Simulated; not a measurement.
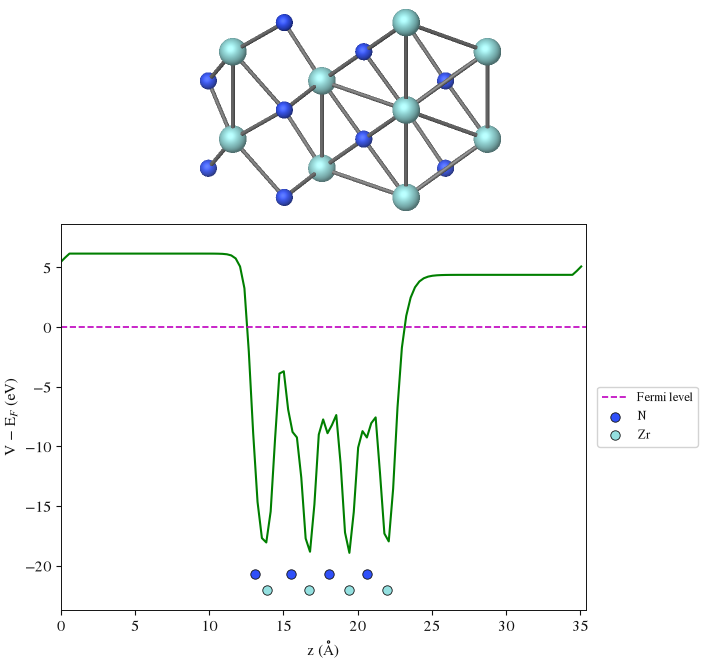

Plane-averaged electrostatic potential energy of an electron across the slab; circles at the bottom mark the heights of the atoms. The structure is drawn too.

This input was run:

```
crystal:
  lattice:
    - [3.2188796041, 0.0, 0.0]
    - [-1.609439802, 2.7876315089, 0.0]
    - [0.0, 0.0, 35.3506547656]
  atoms:
    - { symbol: "N", position: [0.3333333333, 0.6666666667, 0.2283708361] }
    - { symbol: Zr, position: [0.6666666667, 0.3333333333, 0.2504371675] }
    - { symbol: "N", position: [0.0, 0.0, 0.2969146649] }
    - { symbol: Zr, position: [0.3333333333, 0.6666666667, 0.3308486706] }
    - { symbol: "N", position: [0.6666666667, 0.3333333333, 0.3686035619] }
    - { symbol: Zr, position: [0.0, 0.0, 0.4068347687] }
    - { symbol: "N", position: [0.3333333333, 0.6666666667, 0.4424087628] }
    - { symbol: Zr, position: [0.6666666667, 0.3333333333, 0.4801579238] }
basis:
  ecutwfc: 420
kpoints:
  mp_grid: { grid: [12, 12, 1] }
hamiltonian:
  xc: pbesol
scf:
  occupations: { method: gaussian, width: 0.1 }
output:
  forces: true
  stress: true
  eigenvalues: true
efield:
  axis: 3
  dipole_correction: true
  ramp_width: 0.04
```

Run as:
```bash
dft run input.yaml --threads 4 --pin off --max-ram 10240MiB --backend cpu --events-out ev --progress --plain --runs-dir out
```

### Read off the work function of each face.

The work function is 4.38 eV at the right face and 6.17 eV at the left.

### How thick are slab and vacuum?

The outermost atoms are 8.9 Å apart, which leaves 26.4 Å of vacuum in a cell 35.4 Å high.

### Do the two faces differ, and what does that say about the slab's dipole?

The vacuum level is 1.78 eV higher at the left than at the right, so the slab carries a dipole along its normal; the ramp in the vacuum, at or near the edge of the plot, is the dipole correction that keeps each side flat.

The atoms aren't at rest in this cell (largest force 0.7 eV/Å), so the relaxed material can differ.

The PBEsol single point behind this (8 atoms in its input) took 4.7 s of wall time on 4 threads of Arm Neoverse V2, with a peak memory of 0.72 GiB. The host was shared, and the program was a development build.
